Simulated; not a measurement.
# Bands of WTe₂ along high-symmetry lines

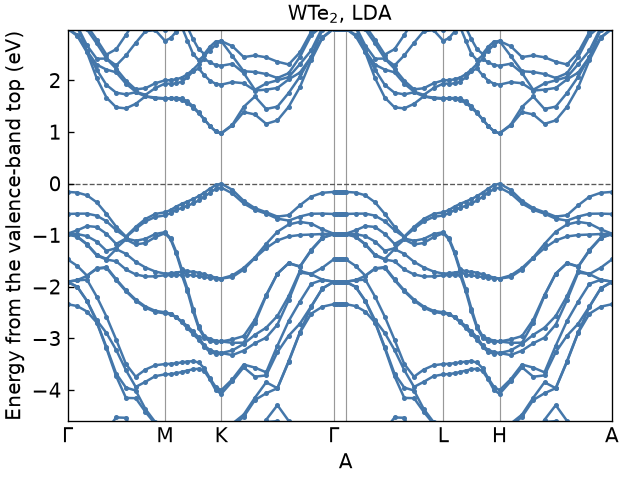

WTe₂ in the trigonal space group P3̄m1, with a = 3.561 Å and c = 24.728 Å. The plot shows bands computed with LDA (a plane-wave cutoff of 420 eV and 12 × 12 × 2 k-points). Dots are the computed points. Zero is the top of the valence band.

Both band edges lie at K and H on this path. The gap is 0.97 eV and direct on this path, to within 0.01 eV. Gaps from LDA tend to fall short of measured ones, often by a third or more. Spin–orbit coupling is left out; with W and Te in the crystal it would split and shift some of these bands, gaps included. This is not the usual form of WTe₂, which has the space group Pmn2₁.

| point | highest filled (eV) | lowest empty (eV) | difference (eV) |
| --- | --- | --- | --- |
| Γ | −0.16 | 3.00 | 3.16 |
| M | −0.56 | 1.64 | 2.20 |
| K | 0.00 | 0.97 | 0.97 |
| A | −0.16 | 3.00 | 3.16 |
| L | −0.56 | 1.64 | 2.20 |
| H | 0.00 | 0.97 | 0.97 |

Some of these levels lie outside the frame of the plot.

Measured cost: 40 s on 4 threads of Arm Neoverse V1, shared host (SCF and bands, LDA, Te2W, 6 atoms, k-mesh 12×12×2, cutoff 420 eV).
